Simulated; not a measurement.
# Electron bands of CdAs₂

CdAs₂ in the tetragonal space group I4₁22; a = 7.854 Å and c = 4.614 Å. The bands below were computed with LDA (a plane-wave cutoff of 420 eV and 6 × 6 × 6 k-points). Dots are the computed points. Zero is the top of the valence band.

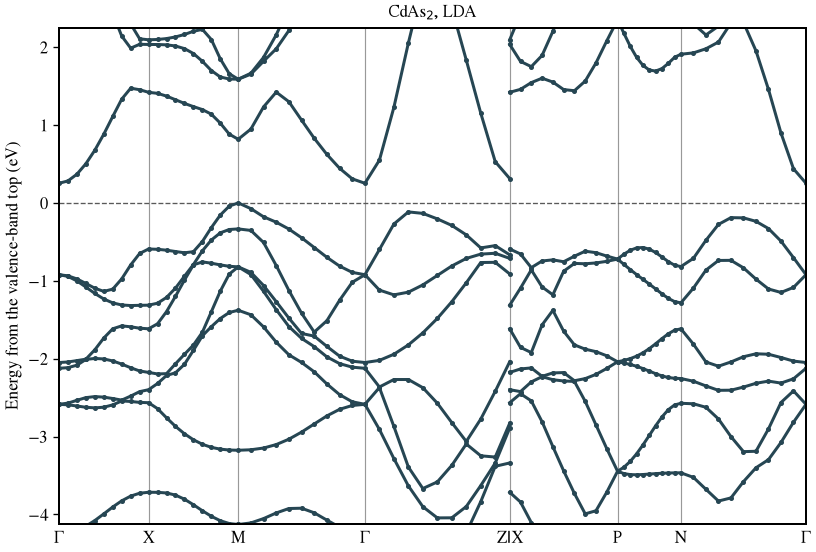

On the lines shown, the highest filled state is at M, the lowest empty one at Γ. The gap between them is 0.25 eV and indirect; the smallest vertical gap is 0.82 eV, at M. LDA as a rule gives too small a gap, so the measured one is probably larger. The run leaves out spin–orbit coupling, which splits some of these bands by up to a few tenths of an eV.

Cost of the run (SCF and bands, LDA, CdAs2, 6 atoms, k-mesh 6×6×6, cutoff 420 eV): 17 s of wall time on 1 × NVIDIA H100 80GB HBM3 (shared by up to 6 runs) with 3 threads of AMD EPYC 7R13 (Zen 3), shared host.
